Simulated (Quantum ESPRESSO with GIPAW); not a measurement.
# BaC₂: ¹³C shift tensor and powder pattern

BaC₂ in the monoclinic space group C2/c. The magnetic shielding tensors come from a GIPAW calculation (PBEsol, Quantum ESPRESSO), with the atoms as given. The plot shows what the C site would give in a powder that doesn't spin, from the shielding tensor alone; couplings to other nuclei are left out, and 9.1 ppm of broadening is added. No reference line is used, so all values count from the isotropic shift.

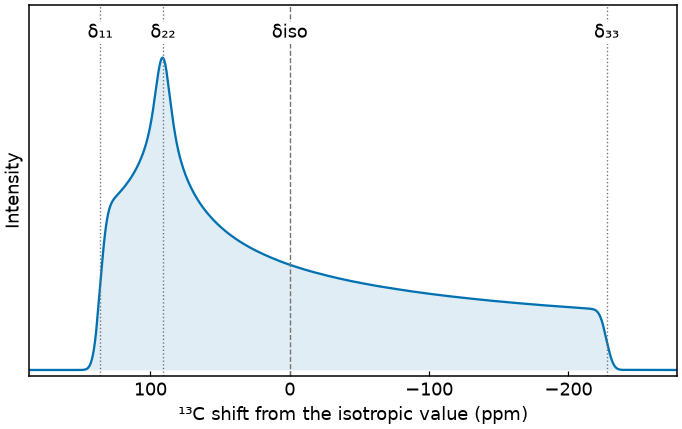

Each C atom has one C at 1.26 Å. The pattern's two ends give δ₁₁ = 136.2 ppm and δ₃₃ = −227.3 ppm, its peak δ₂₂ = 91.1 ppm. The span is 363.5 ppm. Fast spinning at the magic angle would gather all this into one line at zero, the mean of the three. The most shielded direction (δ₃₃) points along the short bond to C. The structure is taken as given: this run doesn't tell whether it is the form that the compound takes at room conditions.

Wall times in the study that this comes from, which may hold more runs than are used here (PBEsol, BaC2, 6 atoms, k-mesh 5×5×3, cutoff 55 Ry), all on 2 MPI ranks of Intel Xeon 6975P-C (Granite Rapids), shared host:

| program | run | wall time |
| --- | --- | --- |
| Quantum ESPRESSO's pw.x | SCF | 50 s |
| Quantum ESPRESSO's gipaw.x | NMR shieldings | 9.8 min |

Each time is that of one step. Some steps read the files of earlier runs, which need not all be listed here.

[This study's Quantum ESPRESSO runs used a patched development version (8.0dev).]
